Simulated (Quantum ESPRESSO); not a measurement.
# RbBr: infrared lines

RbBr (space group Pm3̄m, No. 221); a = 3.967 Å. Zone-centre modes computed with LDA in Quantum ESPRESSO (a plane-wave cutoff of 599 eV and 6 × 6 × 6 k-points), at the computed lattice constants. Each line is drawn with a width of 4 cm⁻¹, chosen for the plot; the lines are those of transverse modes, and the longitudinal ones of polar modes lie higher.

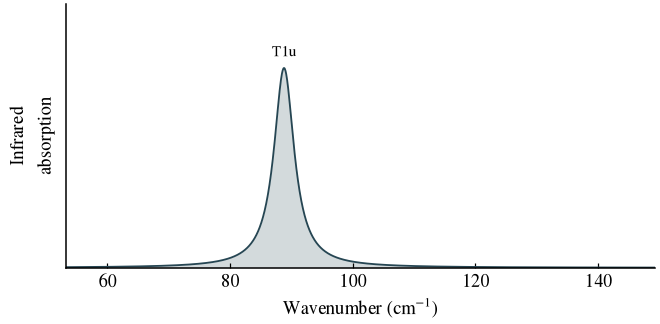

With two atoms in the primitive cell there are 3 optical modes. The two transverse ones lie at 88.8 cm⁻¹; the longitudinal one is lifted by its electric field.

This is not the usual form of RbBr, which has the space group Fm3̄m.

Measured cost of this study's runs, whether or not they are used above (LDA, RbBr, 2 atoms, k-mesh 6×6×6, cutoff 44 Ry), on shared hosts:

| program | run | hardware | wall time |
| --- | --- | --- | --- |
| Quantum ESPRESSO's pw.x | SCF | 2 MPI ranks of Intel Xeon Platinum 8375C at 2.90GHz (Ice Lake) | 3.5 s |
| Quantum ESPRESSO's ph.x | phonons by linear response | 2 MPI ranks of Intel Xeon Platinum 8375C at 2.90GHz (Ice Lake) | 88 s |
| Quantum ESPRESSO's dynmat.x | zone-centre modes, IR and Raman | 1 thread of Intel Xeon Platinum 8375C at 2.90GHz (Ice Lake) | 0.57 s |

Each time is that of one step. Some steps read the files of earlier runs, which need not all be listed here.

[This study's Quantum ESPRESSO runs used a patched development version (8.0dev).]
